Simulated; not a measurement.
# Relaxation around Rh on the Zn site in ZnO

Rh on the Zn site in ZnO, a crystal with space group P6₃mc: charge state +1, in a supercell of 72 atoms. The atoms were relaxed with r²SCAN.

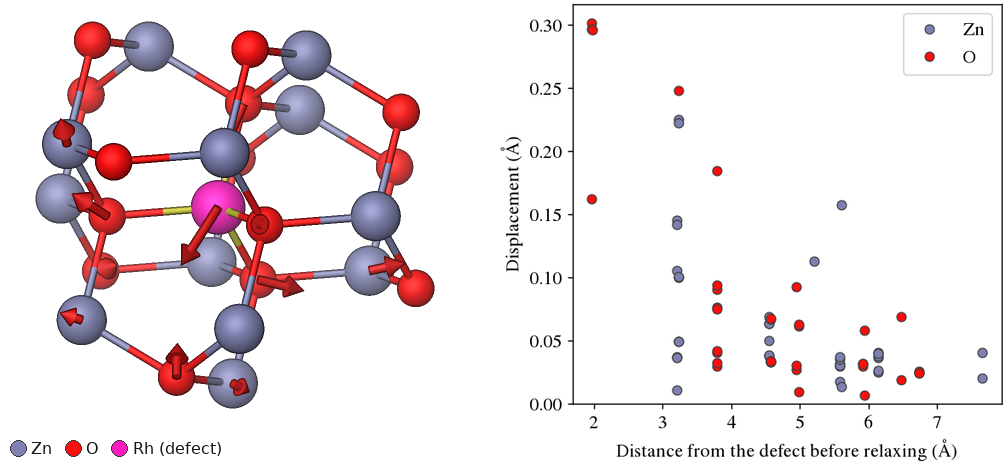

Left: the surroundings of the defect before relaxing, with arrows 3 times as long as the displacements. Right: how far each other atom moves.

The nearest neighbours of the Rh atom are four O. Their distance from it grows from 1.97 to 2.02 Å on average. Rh itself leaves the site's centre by 0.43 Å. The largest displacement of another atom is 0.30 Å; beyond 4.9 Å, half the shortest distance between a defect and its periodic image, no atom moves by more than 0.16 Å.

Cost of the run (relaxation of atoms, r2SCAN, Zn35RhO36, 72 atoms, charge +1, k-mesh 1×1×1, cutoff 500 eV): 15 s of wall time on 1 × NVIDIA GB200 (shared by up to 2 runs) with 32 threads of Arm Neoverse V2, shared host.
